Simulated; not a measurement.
# Which axis? Three views of CaCd₂P₂

CaCd₂P₂ (space group P3̄m1, No. 164), with a = 4.247 Å and c = 6.928 Å. This is the relaxed structure, by PBEsol.

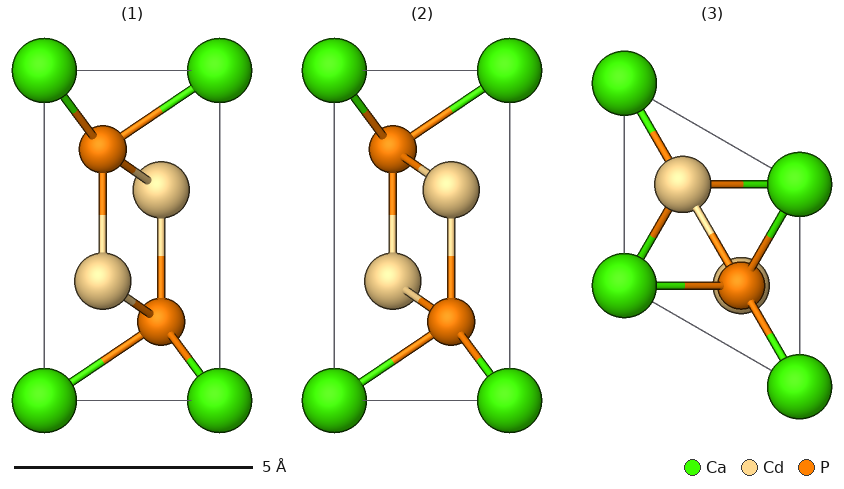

## Read from the plot

1. Which panel looks down c?

## Answers

1. Panel (3). Down c the outline of a hexagonal cell is a rhombus with angles of 60° and 120°, 4.25 Å on a side. The other two show rectangles of 3.68 by 6.93 Å, since a and b make an angle of 120° and so one of them is seen foreshortened.

Atoms that lie behind one another merge in such a view: the 12 balls drawn show at 8 places down a, 8 places down b and 6 places down c.

The run says nothing on whether this crystal structure is the stable one.

Measured cost: 32 s on 1 thread of Arm Neoverse V1, shared host (cell relaxation, PBEsol, CaCd2P2, 5 atoms, k-mesh 7×7×4, cutoff 420 eV).
